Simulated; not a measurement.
**Run report: Al2O3, geometry relaxation (part 1 of 2)**

- system: Al2O3 (10 atoms in the cell)
- method: DFT, r2SCAN, plane-wave PAW, default files, scalar-relativistic, no spin polarisation

The structure derives from an entry of the Crystallography Open Database. It belongs to a series of runs on one base structure; here: functional r2SCAN, ions relaxed at fixed cell.

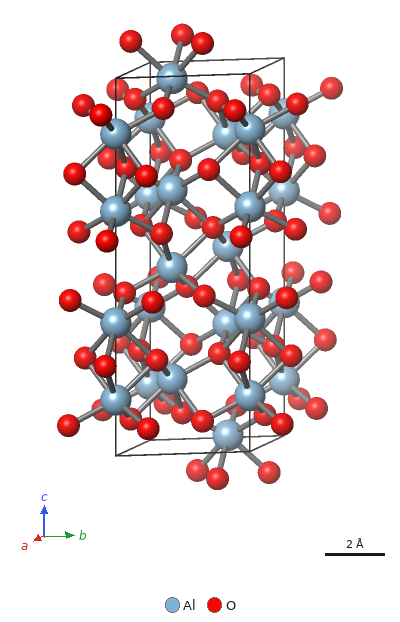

Fig. 1: The starting structure (ball-and-stick view of the cell 3 times as large as that of the calculation, set on its symmetry axes, seen slightly off an axis; bonded neighbours outside the cell are drawn too). Near neighbours in the crystal (not all of them lie inside the picture): Al has 6 O at 1.85 to 1.97 Å; O has 4 Al at 1.85 to 1.97 Å.

Key numbers

| quantity | value |
| --- | --- |
| outcome | converged |
| space group (tolerance 0.01 Å) | R-3c (167) |
| electrons treated | 48 |
| free energy | −5590.6265 eV |
| Fermi energy | 10.903 eV |
| gap on the k-point mesh | 7.13 eV |
| pressure | −0.18 GPa |
| final volume | 85.02 Å³ |
| field gradient V_zz (10²¹ V/m²) | Al 0.54, Al 0.54, Al 0.54, Al 0.54, O −3.86, O −3.86, O −3.86, O −3.86 (the first 8 of 10 sites) |
| largest force (length of the vector) at the end | 0.005 eV/Å |
| final cell | a = 5.130 Å, b = 5.130 Å, c = 5.130 Å, α = 55.29°, β = 55.29°, γ = 55.29° |
| hardware | 1 thread of Arm Neoverse N1, 54 GiB of memory available, shared host |
| wall time | 1.9 min |
| peak memory | 0.75 GiB |

The program warns: the SCF threshold is looser than advised for the printed stress.

Input
```yaml
crystal:
  lattice:
    - [2.38025, 1.3742379782, 4.3318666667]
    - [-2.38025, 1.3742379782, 4.3318666667]
    - [0.0, -2.7484759565, 4.3318666667]
  atoms:
    - { symbol: Al, position: [0.35216, 0.35216, 0.35216] }
    - { symbol: Al, position: [0.14784, 0.14784, 0.14784] }
    - { symbol: Al, position: [0.64784, 0.64784, 0.64784] }
    - { symbol: Al, position: [0.85216, 0.85216, 0.85216] }
    - { symbol: O, position: [0.55668, 0.94332, 0.25] }
    - { symbol: O, position: [0.25, 0.55668, 0.94332] }
    - { symbol: O, position: [0.94332, 0.25, 0.55668] }
    - { symbol: O, position: [0.44332, 0.05668, 0.75] }
    - { symbol: O, position: [0.75, 0.44332, 0.05668] }
    - { symbol: O, position: [0.05668, 0.75, 0.44332] }
kpoints:
  mp_grid: { grid: [7, 7, 7] }
scf:
  occupations: { method: fermi_dirac, width: 0.01 }
hamiltonian:
  xc: r2scan
  pseudopotentials: { kind: paw }
output:
  forces: true
  stress: true
  populations: true
  efg:
    quadrupole_moments_barn: { Al: 0.1466, O: -0.02558 }
    contact_densities: true
relax:
  f_tol: 0.02
  max_steps: 60
```

Run as:
```bash
dft run input.yaml --threads 1 --pin off --max-ram 3072MiB --backend cpu --events-out ev --progress --plain --runs-dir out
```

Output
```
Warning: output.stress: scf.convergence.dr2_threshold = 1e-7 eV (the SCF's general default) is looser than the 1e-9 eV advised for a printed stress (1e-10 eV for each atom of the cell: 10). What an SCF threshold leaves in a stress goes as its square root, and in the free energy as the threshold itself, and one threshold admits the most on a small cell: of the crystals measured, under no hybrid functional and no lock of the moments, on runs that ended without the residual-converged pass, on stresses that held no estimate of that error, the worst erred by over 100 MPa in a component at 1e-7 eV an atom and by under 5 at 1e-10. Every solve of this run answers to scf.convergence.dr2_threshold, and the tensor of one is reported: a single SCF on the reported geometry and on this run's grids (its basis.xc_grid and basis.ecutrho_ratio typed), with scf.convergence.dr2_threshold at 1e-9 eV or tighter, prints it and tightens no other solve. Else set scf.convergence.dr2_threshold to 1e-9 eV or tighter. The threshold is an SCF's pass mark: one that does not reach it within its budget of iterations ends unconverged, or closes short of it on a stop that the run arms, and scf.convergence.dr2_threshold's page says what that costs each kind of run
Engine: dft, aarch64-unknown-linux-gnu
Pseudopotentials: kind: paw
Pseudopotential: Al, paw, valence charge 3, recommended cutoff 500 eV (meta_gga), Al.paw
Pseudopotential: O, paw, valence charge 6, recommended cutoff 500 eV (meta_gga), O.paw
Functional definition: r2SCAN
  parameter k0 = 0.174
  parameter k1 = 0.065
  parameter a1 = 4.9479
  exchange = r2scan_x(k0 = k0, k1 = k1, a1 = a1)
  correlation = r2scan_c
Crystal: 10 atoms, lattice volume = 85.018 Å³
Basis set: ecut = 500 eV, 2169 PW (Γ), exchange–correlation on 160×160×160 points (64 copies of the dense FFT grid, shifted against one another)
Bands: 34, of which v1, the nominal top of the filled ones, is band 24 counted from 1 (23 counted from 0)
Symmetry: 12 space group operations
Space group: R-3c (ITA 167), of the structure as read, at distance tolerance 4.4e-5 Å
k-points: 44 of 343
Non-local potential: Al, projectors of the file, l = 0: 2, l = 1: 2, l = 2: 1
Non-local potential: O, projectors of the file, l = 0: 2, l = 1: 2, l = 2: 1
PAW form: soft (Blöchl's): semilocal exchange-correlation on the pseudo side does not see the compensation charge
PAW frozen core: Al, regenerated for the run's functional (the file was generated under x = pbe(κ = 0.804, μ = 0.2195149727645171), c = pbe(β = 0.06672455060314922))
PAW frozen core: O, regenerated for the run's functional (the file was generated under x = pbe(κ = 0.804, μ = 0.2195149727645171), c = pbe(β = 0.06672455060314922))
PAW one-centre angular grid: Al, 302 points (default); XC on 160 Gauss nodes
PAW one-centre angular grid: O, 302 points (default); XC on 160 Gauss nodes
Initial density: superposition of atomic densities (neutral atoms: chi_scale 0, normalization atom), corrected by the library's trained network
Initial wavefunctions: pseudopotential atomic-orbital guess
Functional: x = r2scan, c = r2scan; τ floored in thin density (d = 2e-4 eV/Å³)
SCF iter   1: F=—  HF=-5590.107802 eV  |F-HF|=—  |Δ(HF+E_count)|=         —  Δρ=8.09e-3  dr2=5.25e-2  dr2_τ=6.28e-1  ethr=1.77e-3  ⟨swp⟩=7.8  Hψ=8263  notcnv=0  defer=1
preconditioner: auto → Resta (q_TF=auto, 2.480 Å⁻¹)  ε∞=3.2  [insulator: Δε(μ)=7.037 eV  Ē_g=18.992 eV  σ=0.010 eV  W_gap=1.00  n_scr=20 (ndim 8)  ℏωp=27.9 eV  f_vac=0.000  D(μ)=0.00/eV (n_scr^D=0)  ε∞_Penn≈3.2]
SCF iter   2: F=—  HF=-5590.629429 eV  |F-HF|=—  |Δ(HF+E_count)|=   5.22e-1  Δρ=5.82e-3  dr2=2.21e-2  dr2_τ=1.01e-3  ethr=1.09e-4  ⟨swp⟩=3.2  Hψ=3469  notcnv=0  defer=168
SCF iter   3: F=—  HF=-5590.626571 eV  |F-HF|=—  |Δ(HF+E_count)|=   2.86e-3  Δρ=2.25e-3  dr2=3.42e-3  dr2_τ=2.09e-4  ethr=4.60e-5  ⟨swp⟩=3.0  Hψ=2822  notcnv=0  defer=168
SCF iter   4: F=—  HF=-5590.626003 eV  |F-HF|=—  |Δ(HF+E_count)|=   5.68e-4  Δρ=6.89e-4  dr2=4.08e-4  dr2_τ=4.55e-5  ethr=7.12e-6  ⟨swp⟩=2.4  Hψ=2611  notcnv=0  defer=168
SCF iter   5: F=—  HF=-5590.625948 eV  |F-HF|=—  |Δ(HF+E_count)|=   5.56e-5  Δρ=3.12e-4  dr2=8.40e-5  dr2_τ=1.36e-6  ethr=8.51e-7  ⟨swp⟩=2.0  Hψ=2321  notcnv=0  defer=168
SCF iter   6: F=-5590.625930 eV  HF=-5590.625934 eV  |F-HF|=3.92e-6  |Δ(HF+E_count)|=   1.37e-5  Δρ=9.04e-5  dr2=6.94e-6  dr2_τ=1.26e-7  ethr=2.08e-8  ⟨swp⟩=2.9  Hψ=5174  notcnv=0
SCF 1 converged in 6 iterations: F = -5590.625930 eV  dr2 = 6.94e-6
  greatest PAW one-centre occupation: 0.866 electrons in one spin orbital (limit 2), on the O atom at site 8 (counted from 0), in its partial waves of l = 0
relax step   1: F+E_penalty+E_count = -5590.62592994 eV  Δ(F+E_penalty+E_count) = +0.000e0 eV  max|allowed force component| = 5.910e-2 eV/Å  Δτ_max = 0.0000 Å  (6 SCF iters, dr2 threshold 1.00e-5 eV, accepted)
Initial density: handed on by an earlier stage of this run
Initial wavefunctions: those handed on with the density
iter 1 solved again at ethr=4.03e-8 eV; its pass at ethr=3.10e-3 eV (dr2=1.94e-5 eV) is discarded
SCF iter   1: F=—  HF=-5590.626150 eV  |F-HF|=—  |Δ(HF+E_count)|=         —  Δρ=1.49e-4  dr2=1.97e-5  dr2_τ=9.32e-5  ethr=4.03e-8  ⟨swp⟩=1.9  Hψ=4472  notcnv=0  defer=168
preconditioner: auto → Resta (q_TF=auto, 2.480 Å⁻¹)  ε∞=3.2  [insulator: Δε(μ)=7.118 eV  Ē_g=18.919 eV  σ=0.010 eV  W_gap=1.00  n_scr=20 (ndim 8)  ℏωp=27.9 eV  f_vac=0.000  D(μ)=0.00/eV (n_scr^D=0)  ε∞_Penn≈3.2]
SCF iter   2: F=—  HF=-5590.626151 eV  |F-HF|=—  |Δ(HF+E_count)|=   5.98e-7  Δρ=7.73e-5  dr2=4.61e-6  dr2_τ=2.28e-7  ethr=4.03e-8  ⟨swp⟩=2.8  Hψ=2464  notcnv=0  defer=168
SCF iter   3: F=—  HF=-5590.626150 eV  |F-HF|=—  |Δ(HF+E_count)|=   1.15e-6  Δρ=1.79e-5  dr2=2.00e-7  dr2_τ=5.64e-8  ethr=9.60e-9  ⟨swp⟩=2.0  Hψ=2119  notcnv=0  defer=168
SCF iter   4: F=-5590.626150 eV  HF=-5590.626150 eV  |F-HF|=8.18e-10  |Δ(HF+E_count)|=   1.14e-8  Δρ=6.61e-6  dr2=1.70e-8  dr2_τ=1.61e-9  ethr=2.08e-10  ⟨swp⟩=4.0  Hψ=4573  notcnv=0
SCF 2 converged in 4 iterations: F = -5590.626150 eV  dr2 = 1.70e-8
  greatest PAW one-centre occupation: 0.866 electrons in one spin orbital (limit 2), on the O atom at site 9 (counted from 0), in its partial waves of l = 0
relax step   2: F+E_penalty+E_count = -5590.62614981 eV  Δ(F+E_penalty+E_count) = -2.199e-4 eV  max|allowed force component| = 5.000e-2 eV/Å  Δτ_max = 0.0005 Å  (4 SCF iters, accepted)
SCF iter   1: F=—  HF=-5590.626516 eV  |F-HF|=—  |Δ(HF+E_count)|=         —  Δρ=3.49e-4  dr2=1.31e-4  dr2_τ=5.15e-4  ethr=4.92e-6  ⟨swp⟩=3.2  Hψ=3702  notcnv=0  defer=168
preconditioner: auto → Resta (q_TF=auto, 2.480 Å⁻¹)  ε∞=3.2  [insulator: Δε(μ)=7.127 eV  Ē_g=18.922 eV  σ=0.010 eV  W_gap=1.00  n_scr=20 (ndim 8)  ℏωp=27.9 eV  f_vac=0.000  D(μ)=0.00/eV (n_scr^D=0)  ε∞_Penn≈3.2]
SCF iter   2: F=—  HF=-5590.626512 eV  |F-HF|=—  |Δ(HF+E_count)|=   4.01e-6  Δρ=1.86e-4  dr2=3.52e-5  dr2_τ=9.84e-7  ethr=2.73e-7  ⟨swp⟩=2.2  Hψ=2635  notcnv=0  defer=168
SCF iter   3: F=—  HF=-5590.626501 eV  |F-HF|=—  |Δ(HF+E_count)|=   1.02e-5  Δρ=4.76e-5  dr2=9.88e-7  dr2_τ=2.08e-7  ethr=7.34e-8  ⟨swp⟩=2.0  Hψ=2120  notcnv=0  defer=168
SCF iter   4: F=—  HF=-5590.626501 eV  |F-HF|=—  |Δ(HF+E_count)|=   1.42e-7  Δρ=1.98e-5  dr2=1.36e-7  dr2_τ=1.17e-8  ethr=2.08e-10  ⟨swp⟩=4.1  Hψ=4828  notcnv=0
SCF iter   5: F=-5590.626501 eV  HF=-5590.626501 eV  |F-HF|=5.88e-9  |Δ(HF+E_count)|=   2.53e-8  Δρ=6.62e-6  dr2=1.71e-8  dr2_τ=2.67e-9  ethr=2.08e-10  ⟨swp⟩=4.0  Hψ=4446  notcnv=0
SCF 3 converged in 5 iterations: F = -5590.626501 eV  dr2 = 1.71e-8
relax step   3: F+E_penalty+E_count = -5590.62650129 eV  Δ(F+E_penalty+E_count) = -3.515e-4 eV  max|allowed force component| = 5.021e-3 eV/Å  Δτ_max = 0.0023 Å  (5 SCF iters, accepted)
NSCF: frozen V_eff on 44 k-points
the band table was solved once a step of the walk had ended and its energy, with any forces and stress, was formed, with the checks that follow a solve (8186 applications of the Hamiltonian). They found nothing against the state; the energy, forces and stress were not computed again (output.eigenvalues in the input reference)
iter 1 solved again at ethr=3.55e-11 eV; its pass at ethr=3.10e-3 eV (dr2=1.71e-8 eV) is discarded
SCF iter   1: F=—  HF=-5590.626501 eV  |F-HF|=—  |Δ(HF+E_count)|=         —  Δρ=6.62e-6  dr2=1.71e-8  dr2_τ=2.67e-9  ethr=3.55e-11  ⟨swp⟩=1.0  Hψ=4752  notcnv=0
preconditioner: auto → Resta (q_TF=auto, 2.480 Å⁻¹)  ε∞=3.2  [insulator: Δε(μ)=7.126 eV  Ē_g=18.921 eV  σ=0.010 eV  W_gap=1.00  n_scr=20 (ndim 8)  ℏωp=27.9 eV  f_vac=0.000  D(μ)=0.00/eV (n_scr^D=0)  ε∞_Penn≈3.2]
SCF iter   2: F=-5590.626501 eV  HF=-5590.626501 eV  |F-HF|=1.69e-9  |Δ(HF+E_count)|=   1.25e-9  Δρ=3.11e-6  dr2=3.62e-9  dr2_τ=1.47e-10  ethr=3.55e-11  ⟨swp⟩=3.0  Hψ=3520  notcnv=0
SCF 4 converged in 2 iterations: F = -5590.626501 eV  dr2 = 3.62e-9
```

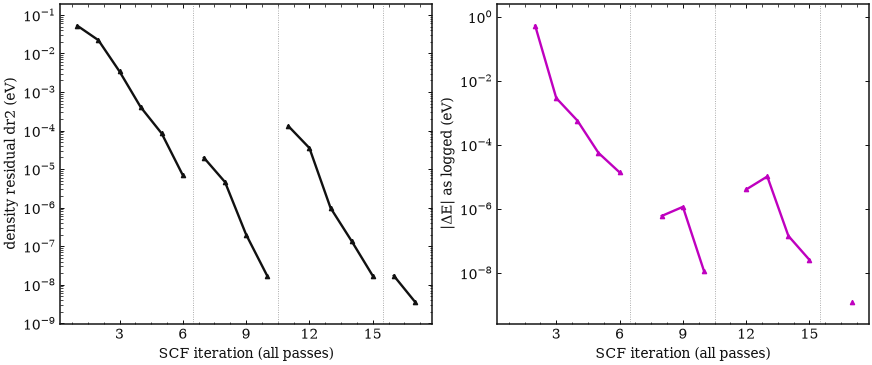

Fig. 2: Convergence of the self-consistent field: density residual dr2 and size of the energy change against the SCF iteration. Dotted lines part the SCF passes that the log prints in full.

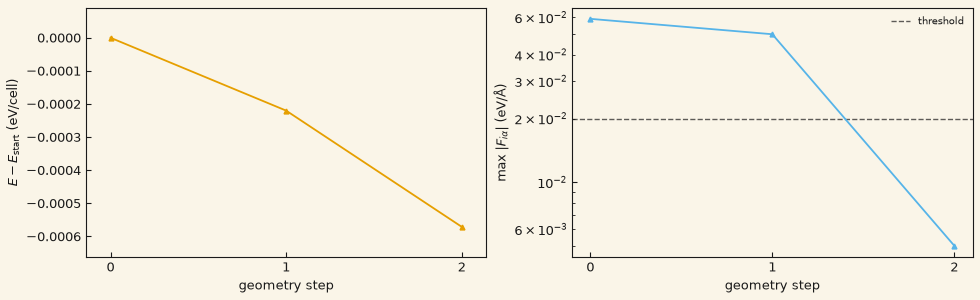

Fig. 3: Progress of the relaxation, step by step (the first geometry is step 0 here and step 1 in the log). No atom moves by more than 0.005 Å. The cell doesn't change. The space group stays R-3c (No. 167). The energy falls by 0.6 meV per cell of the calculation in 2 geometry steps. The largest force component goes from 0.059 to 0.005 eV/Å.
